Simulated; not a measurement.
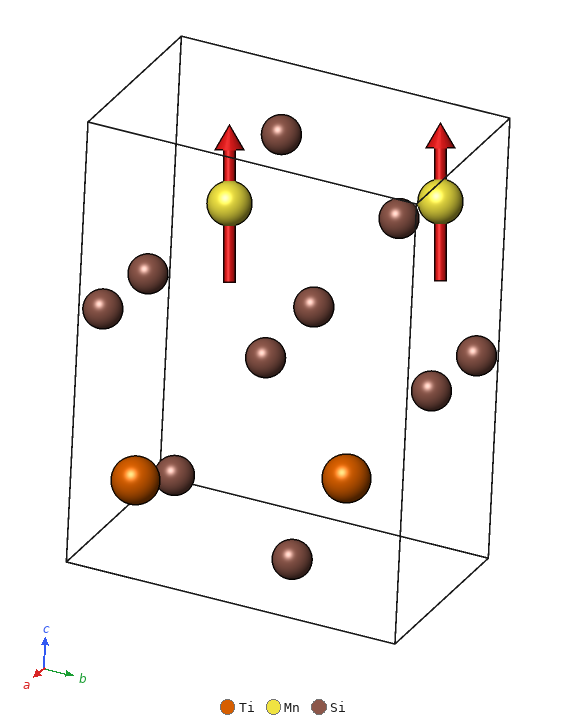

Crystal structure, spheres-only style, seen slightly off an axis. The simulation cell is outlined; an atom on or near a face, edge or corner is repeated at each equivalent position. Arrows are the site magnetic moments above 0.25 μB (those induced on non-metal atoms are left out); longer means larger, and red and blue are up and down (without spin-orbit coupling the axis itself is arbitrary).

This is the state reached for TiMnSi4. Computed with DFT PBEsol, scalar-relativistic, plane waves, PAW. Settings: a basis cut at 420 eV, the zone sampled with 8×8×6 points, Gaussian smearing of 0.1 eV, collinear spins.

Read the magnetic state from the picture.

Ferromagnetic (within this cell). Site moments: 2 Mn +0.7 μB. The net spin moment of the whole cell is 1.3 μB.

Origin of the cell: a structure listed in the Materials Project, with elements exchanged, so it need not be a known form of the compound. Atoms and cell were optimised with DFT PBEsol, scalar-relativistic, plane waves, PAW.

The PBEsol cell relaxation behind this (12 atoms in its input) took 11 min on 2 threads of Intel Xeon Platinum 8488C (Sapphire Rapids), with a peak memory of 1.5 GiB. The host was shared with other jobs. The program was a development build.
